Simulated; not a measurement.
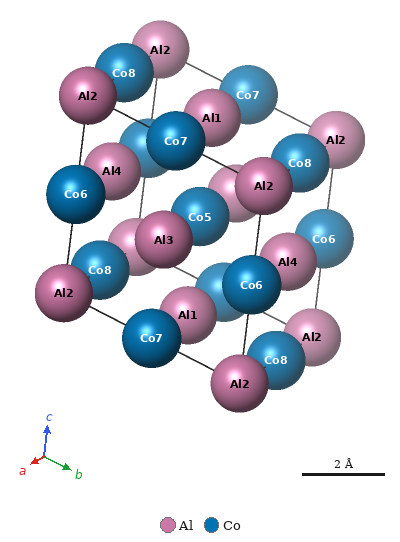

**Figure 1.** The starting structure (spheres-only view of the cell of the calculation, seen slightly off an axis; atoms are numbered from 1 in the order of the input). An atom can appear more than once, as a periodic image.

## Geometry relaxation, with input and output: AlCo (part 1 of 2)

System: AlCo (Pm-3m, 8 atoms in the cell).
Method: DFT PBEsol, scalar-relativistic, plane waves, PAW, spin-polarised.

The structure derives from a Materials Project entry. It belongs to a series of runs on one base structure; here: 0 of 4 Co sites taken by Zn, cell and atoms relaxed. Figures and captions count atoms from 1; the log counts them from 0 in places.

### Log
```
Engine: dft, aarch64-unknown-linux-gnu
Pseudopotentials: kind: paw
Pseudopotential: Al, paw, valence charge 3, recommended cutoff 420 eV (normal), Al.paw
Pseudopotential: Co, paw, valence charge 17, recommended cutoff 420 eV (normal), Co.paw
Functional definition: PBEsol
  exchange = pbesol_x
  correlation = pbesol_c
Crystal: 8 atoms, lattice volume = 89.950 Å³
Basis set: ecut = 420 eV, 1745 PW (Γ), exchange–correlation on 72×72×72 points (8 copies of the dense FFT grid, shifted against one another)
Bands: 56, of which v1, the nominal top of the filled ones, is band 40 counted from 1 (39 counted from 0)
Symmetry: 192 space group operations
Space group: Pm-3m (ITA 221), of the structure as read, at distance tolerance 4.5e-5 Å
Magnetic group: BNS 221.92 (UNI 1594), of the structure as read, at distance tolerance 4.5e-5 Å
k-points: 29 of 512
Non-local potential: Al, projectors of the file, l = 0: 2, l = 1: 2, l = 2: 1
Non-local potential: Co, projectors of the file, l = 0: 3, l = 1: 2, l = 2: 3, l = 3: 1
PAW form: soft (Blöchl's): semilocal exchange-correlation on the pseudo side does not see the compensation charge
PAW frozen core: Al, regenerated for the run's functional, and the local potential with it (the file was generated under x = pbe(κ = 0.804, μ = 0.2195149727645171), c = pbe(β = 0.06672455060314922))
PAW frozen core: Co, regenerated for the run's functional, and the local potential with it (the file was generated under x = pbe(κ = 0.804, μ = 0.2195149727645171), c = pbe(β = 0.06672455060314922))
PAW one-centre angular grid: Al, 110 points (default); XC on 64 Gauss nodes
PAW one-centre angular grid: Co, 590 points (default); XC on 64 Gauss nodes
Initial density: superposition of atomic densities (chi_scale 0.1, normalization cell)
Starting moments: Σ|m| = 12 μB on 4 of 8 sites
Initial wavefunctions: pseudopotential atomic-orbital guess
Functional: x = pbesol(κ = 0.804, μ = 0.12345679012345678), c = pbesol(β = 0.046)
SCF iter   1: F=—  HF=-22466.286222 eV  |F-HF|=—  |Δ(HF+E_count)|=         —  Δρ=1.34e-1 (↑1.34e-1 ↓3.95e-2)  dr2=7.57e0  dr2_m=5.17e0  M=6.768 μB ∫|m|=8.639 μB  β_m=0.30  ethr=3.10e-3  ⟨swp⟩=8.0  Hψ=14198  notcnv=0  defer=7
Mixer restart at iter 1: flushing history
preconditioner: auto → Kerker (q_TF=auto, 2.676 Å⁻¹)  [metal: Δε(μ)=0.003 eV  Ē_g=8.594 eV  σ=0.100 eV  W_gap=0.01  n_scr=18 (ndim 8)  ℏωp=27.1 eV  f_vac=0.000  D(μ)=8.89/eV (n_scr^D=134)]
spin=Collinear: Kerker preconditioning applied to the charge; magnetization (m = ρ↑ − ρ↓) channel mixes plain (no charge-response kernel on spin).
SCF iter   2: F=—  HF=-22464.674392 eV  |F-HF|=—  |Δ(HF+E_count)|=    1.61e0  Δρ=7.58e-2 (↑7.28e-2 ↓7.58e-2)  dr2=5.61e-1  dr2_m=4.42e0  M=5.992 μB ∫|m|=7.887 μB  β_m=0.49  ethr=3.10e-3  ⟨swp⟩=2.3  Hψ=5722  notcnv=0  defer=361
SCF iter   3: F=—  HF=-22468.861776 eV  |F-HF|=—  |Δ(HF+E_count)|=    4.19e0  Δρ=7.63e-2 (↑5.11e-2 ↓7.63e-2)  dr2=9.39e-1  dr2_m=3.27e0  M=5.128 μB ∫|m|=6.841 μB  β_m=0.19  ethr=7.02e-4  ⟨swp⟩=2.0  Hψ=5029  notcnv=0  defer=367
SCF iter   4: F=—  HF=-22471.368442 eV  |F-HF|=—  |Δ(HF+E_count)|=    2.51e0  Δρ=5.93e-2 (↑4.91e-2 ↓5.93e-2)  dr2=4.69e-1  dr2_m=2.37e0  M=4.427 μB ∫|m|=6.048 μB  β_m=0.41  ethr=7.02e-4  ⟨swp⟩=2.0  Hψ=4956  notcnv=0  defer=379
SCF iter   5: F=—  HF=-22474.443777 eV  |F-HF|=—  |Δ(HF+E_count)|=    3.08e0  Δρ=4.98e-2 (↑4.98e-2 ↓1.48e-2)  dr2=6.61e-1  dr2_m=8.06e-1  M=2.040 μB ∫|m|=3.389 μB  β_m=0.87  ethr=5.86e-4  ⟨swp⟩=2.9  Hψ=6860  notcnv=0  defer=389
SCF iter   6: F=—  HF=-22474.324765 eV  |F-HF|=—  |Δ(HF+E_count)|=   1.19e-1  Δρ=4.10e-2 (↑3.15e-2 ↓4.10e-2)  dr2=3.17e0  dr2_m=1.13e-1  M=-0.230 μB ∫|m|=0.243 μB  β_m=0.93  ethr=5.86e-4  ⟨swp⟩=2.7  Hψ=6073  notcnv=0  defer=405
SCF iter   7: F=—  HF=-22475.104518 eV  |F-HF|=—  |Δ(HF+E_count)|=         —  Δρ=1.94e-2 (↑1.94e-2 ↓2.44e-3)  dr2=2.44e-1  dr2_m=8.74e-2  M=0.112 μB ∫|m|=0.278 μB  β_m=0.93  ethr=5.86e-4  ⟨swp⟩=2.7  Hψ=6014  notcnv=0  defer=390
Mixer restart at iter 7: flushing history
SCF iter   8: F=—  HF=-22475.202975 eV  |F-HF|=—  |Δ(HF+E_count)|=   9.85e-2  Δρ=1.93e-2 (↑1.19e-2 ↓1.93e-2)  dr2=4.02e-1  dr2_m=1.22e-2  M=0.060 μB ∫|m|=0.138 μB  β_m=0.76  ethr=3.05e-4  ⟨swp⟩=2.0  Hψ=6332  notcnv=0  defer=384
SCF iter   9: F=—  HF=-22475.120610 eV  |F-HF|=—  |Δ(HF+E_count)|=   8.24e-2  Δρ=9.86e-3 (↑9.86e-3 ↓2.63e-3)  dr2=9.56e-2  dr2_m=1.11e-2  M=0.048 μB ∫|m|=0.116 μB  β_m=0.72  ethr=3.05e-4  ⟨swp⟩=2.0  Hψ=6419  notcnv=0  defer=381
SCF iter  10: F=—  HF=-22475.104446 eV  |F-HF|=—  |Δ(HF+E_count)|=   1.62e-2  Δρ=1.53e-3 (↑1.30e-3 ↓1.53e-3)  dr2=3.18e-4  dr2_m=1.58e-3  M=0.020 μB ∫|m|=0.047 μB  β_m=0.86  ethr=1.19e-4  ⟨swp⟩=2.1  Hψ=4791  notcnv=0  defer=383
SCF iter  11: F=—  HF=-22475.104206 eV  |F-HF|=—  |Δ(HF+E_count)|=   2.39e-4  Δρ=3.98e-4 (↑3.78e-4 ↓3.98e-4)  dr2=1.58e-5  dr2_m=1.20e-4  M=0.006 μB ∫|m|=0.014 μB  β_m=0.84  ethr=3.98e-7  ⟨swp⟩=2.0  Hψ=4956  notcnv=0  defer=383
SCF iter  12: F=—  HF=-22475.104226 eV  |F-HF|=—  |Δ(HF+E_count)|=   2.01e-5  Δρ=1.65e-4 (↑1.65e-4 ↓1.09e-4)  dr2=2.68e-6  dr2_m=1.52e-5  M=0.002 μB ∫|m|=0.005 μB  β_m=0.92  ethr=1.97e-8  ⟨swp⟩=2.0  Hψ=5562  notcnv=0  defer=383
SCF iter  13: F=—  HF=-22475.104230 eV  |F-HF|=—  |Δ(HF+E_count)|=   3.40e-6  Δρ=6.22e-5 (↑4.26e-5 ↓6.22e-5)  dr2=7.44e-6  dr2_m=8.21e-8  M=0.000 μB ∫|m|=0.000 μB  β_m=0.96  ethr=3.35e-9  ⟨swp⟩=2.0  Hψ=5526  notcnv=0  defer=383
SCF iter  14: F=—  HF=-22475.104230 eV  |F-HF|=—  |Δ(HF+E_count)|=   3.22e-7  Δρ=1.36e-5 (↑8.24e-6 ↓1.36e-5)  dr2=3.58e-7  dr2_m=6.24e-9  M=0.000 μB ∫|m|=0.000 μB  β_m=0.98  ethr=3.35e-9  ⟨swp⟩=2.0  Hψ=4335  notcnv=0  defer=383
SCF iter  15: F=—  HF=-22475.104230 eV  |F-HF|=—  |Δ(HF+E_count)|=   3.34e-8  Δρ=2.58e-6 (↑2.58e-6 ↓5.70e-7)  dr2=2.44e-9  dr2_m=1.89e-9  M=0.000 μB ∫|m|=0.000 μB  β_m=0.99  ethr=4.47e-10  ⟨swp⟩=2.1  Hψ=4027  notcnv=0  defer=383
SCF iter  16: F=—  HF=-22475.104230 eV  |F-HF|=—  |Δ(HF+E_count)|=  3.64e-10  Δρ=1.52e-7 (↑1.52e-7 ↓9.12e-8)  dr2=3.36e-11  dr2_m=1.62e-12  M=-0.000 μB ∫|m|=0.000 μB  β_m=1.00  ethr=3.05e-12  ⟨swp⟩=2.0  Hψ=4575  notcnv=0  defer=383
SCF iter  17: F=-22475.104230 eV  HF=-22475.104230 eV  |F-HF|=1.46e-11  |Δ(HF+E_count)|=  7.28e-12  Δρ=6.02e-8 (↑6.02e-8 ↓4.74e-8)  dr2=7.93e-12  dr2_m=3.92e-14  M=-0.000 μB ∫|m|=0.000 μB  ethr=1.00e-12  ⟨swp⟩=7.0  Hψ=11327  notcnv=0
WARN: the starting moments were not kept: the SCF closed with an absolute magnetisation of 7.1e-7 μB, where they sum to 12 μB in size (4 sites). That is at most 0.1 of that sum. Measured as dr2_m measures the in/out step, that magnetisation stands 2.2e-13 eV from none, at or under the dr2_threshold of 1.0e-7 eV: it is no larger than a step whose dr2_m would equal this threshold. The system may hold no moment; this SCF shows only that its start led to no more than that. To try another start: raise the starting moments (crystal.atoms[].spin, magnetization.per_species, magnetization.initial_magnetization, or on a non-collinear deck that types none of these the spinor_matrix: blocks that start its atoms; where the total moment is fixed, keep their sum and leave initial_magnetization as it is; typed ones take the place of any that the run laid by itself, positive ones on a crystal's lanthanoids without a Hubbard term where scf.initial_density.shell_occupations: [] is typed) or, if the notice of its spin-set hold's release reads "site moments contracting" or "site moments show no strong build", lengthen the hold (scf.mixing.spin_hold: { on: { confirm: 4 } }). Each may lead to a state that holds a moment. A second SCF, from the converged charge density, with the starting moments and any scf.initial_density.shell_occupations laid on it anew, would have followed, and was not run: the deck does not ask for one (magnetization.retry_lost_moments is false, the default). To let it run, set magnetization.retry_lost_moments: true and run the deck again, where that key's refused combinations let it; where memory then withholds it, that run's warning says so.
SCF 1 converged in 17 iterations: F = -22475.104230 eV  dr2 = 7.93e-12
  greatest PAW one-centre occupation: 1.001 electrons in one spin orbital (limit 2), on the Co atom at site 7 (counted from 0), in its partial waves of l = 1
relax step   1: F+E_penalty+E_count = -22475.10422952 eV  Δ(F+E_penalty+E_count) = +0.000e0 eV  max|allowed force component| = 4.472e-29 eV/Å  Δτ_max = 0.0000 Å  P = -0.013 GPa  Ω = 89.950 Å³  (17 SCF iters, dr2 threshold 1.00e-7 eV, accepted)
Initial density: handed on by an earlier stage of this run
Starting moments: Σ|m| = 12 μB on 4 of 8 sites; this step starts from the density that it was given
Initial wavefunctions: pseudopotential atomic-orbital guess (no wavefunctions were taken with the density)
iter 1 solved again at ethr=5.94e-8 eV; its pass at ethr=3.10e-3 eV (dr2=4.75e-5 eV) is discarded
SCF iter   1: F=—  HF=-22475.104230 eV  |F-HF|=—  |Δ(HF+E_count)|=         —  Δρ=1.21e-7 (↑1.07e-7 ↓1.21e-7)  dr2=1.34e-11  dr2_m=9.49e-14  M=-0.000 μB ∫|m|=0.000 μB  β_m=0.65  ethr=5.94e-8  ⟨swp⟩=3.1  Hψ=22314  notcnv=0
eigensolver tolerance schedule: the retry pair's looser diagonalisation over-reported the residual by 3540224.75 of it (diagonalisation noise at an unbounded share of the residual, at the tolerance the schedule requests for it); recorded, not acted on — ethr = c·dr2/N_el stays at c = 1.0e-1
preconditioner: auto → Kerker (q_TF=auto, 2.060 Å⁻¹)  [metal: Δε(μ)=0.016 eV  Ē_g=8.325 eV  σ=0.100 eV  W_gap=0.09  n_scr=12 (ndim 8)  ℏωp=27.1 eV  f_vac=0.000  D(μ)=3.21/eV (n_scr^D=18)]
spin=Collinear: Kerker preconditioning applied to the charge; magnetization (m = ρ↑ − ρ↓) channel mixes plain (no charge-response kernel on spin).
SCF iter   2: F=—  HF=-22475.104230 eV  |F-HF|=—  |Δ(HF+E_count)|=   5.60e-7  Δρ=1.74e-7 (↑1.74e-7 ↓1.60e-7)  dr2=4.32e-11  dr2_m=4.19e-14  M=-0.000 μB ∫|m|=0.000 μB  β_m=0.30  ethr=1.00e-12  ⟨swp⟩=3.2  Hψ=7520  notcnv=0
SCF iter   3: F=-22475.104230 eV  HF=-22475.104230 eV  |F-HF|=1.82e-11  |Δ(HF+E_count)|=  1.46e-11  Δρ=1.20e-7 (↑1.20e-7 ↓1.09e-7)  dr2=2.65e-11  dr2_m=2.46e-14  M=-0.000 μB ∫|m|=0.000 μB  ethr=1.00e-12  ⟨swp⟩=4.2  Hψ=9404  notcnv=0
the starting moments were not kept: the SCF closed with an absolute magnetisation of 5.3e-7 μB, where they sum to 12 μB in size (4 sites). That is at most 0.1 of that sum. Measured as dr2_m measures the in/out step, that magnetisation stands 1.2e-13 eV from none, at or under the dr2_threshold of 7.2e-10 eV: it is no larger than a step whose dr2_m would equal this threshold.
SCF 2 converged in 3 iterations: F = -22475.104230 eV  dr2 = 2.65e-11
relax step   2: F+E_penalty+E_count = -22475.10422952 eV  Δ(F+E_penalty+E_count) = +7.276e-12 eV  max|allowed force component| = 5.256e-29 eV/Å  Δτ_max = 0.0000 Å  P = -0.013 GPa  Ω = 89.950 Å³  stress off target by 1.29e-2 GPa  SCF on the basis re-selected at this cell (its energy is not comparable with the rows above)  (3 SCF iters)
```

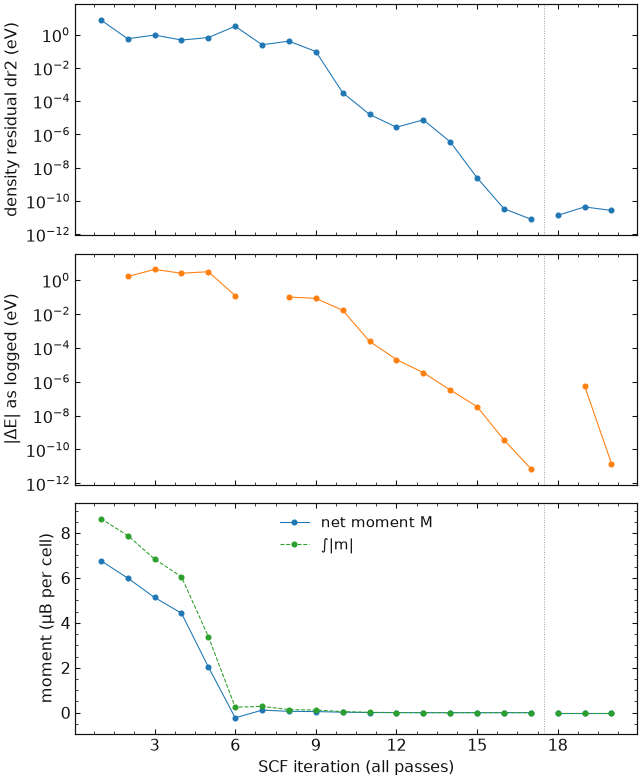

**Figure 2.** Convergence of the self-consistent field: density residual dr2, size of the energy change and magnetic moment against the SCF iteration. The dotted lines part the SCF passes of the relaxation: geometry steps, rejected trials and re-solves on a re-selected basis. The passes take 17 and 3 iterations. The net moment goes from 6.8 to 0.0 μB per cell, and ∫|m| falls to zero.

```
basis re-selected at this cell: Δ(F+E_penalty+E_count) = +7.276e-12 eV, ΔP = +0.000 GPa vs the last step (what re-selecting the basis moved, of the pressure what is left beyond the Pulay correction that the steps carried, after the strain that the cell walked since its last selection, with what the two solves' SCF thresholds leave and, on support functions, any second-order correction that the steps lacked; it is no measure of the basis error at this ecutwfc). This SCF's stress stands 1.29e-2 GPa from its target on what of the cell is left free (relax.cell.stress_tol is 1.50e-1 GPa) and its largest allowed force component is 5.26e-29 eV/Å (relax.f_tol is 1.50e-2 eV/Å): within both
SCF converged after 3 iterations
Magnetization: -0.0000 μB (40.0000 up, 40.0000 down)
Absolute magnetization: 0.0000 μB (∫|ρ↑−ρ↓|, with the PAW one-centre terms)
Spin contamination: 0.0000 ħ² per cell (⟨S²⟩ above its minimum at these occupations)
```

The PBEsol cell relaxation behind this (8 atoms in its input) needed 93 s on one thread of Arm Neoverse N1, with a peak memory of 0.52 GiB. The command was `dft run input.yaml --threads 1 --pin off --max-ram 2560MiB --backend cpu --events-out ev --progress --plain --runs-dir out`. The host was shared, and the program was a development build.
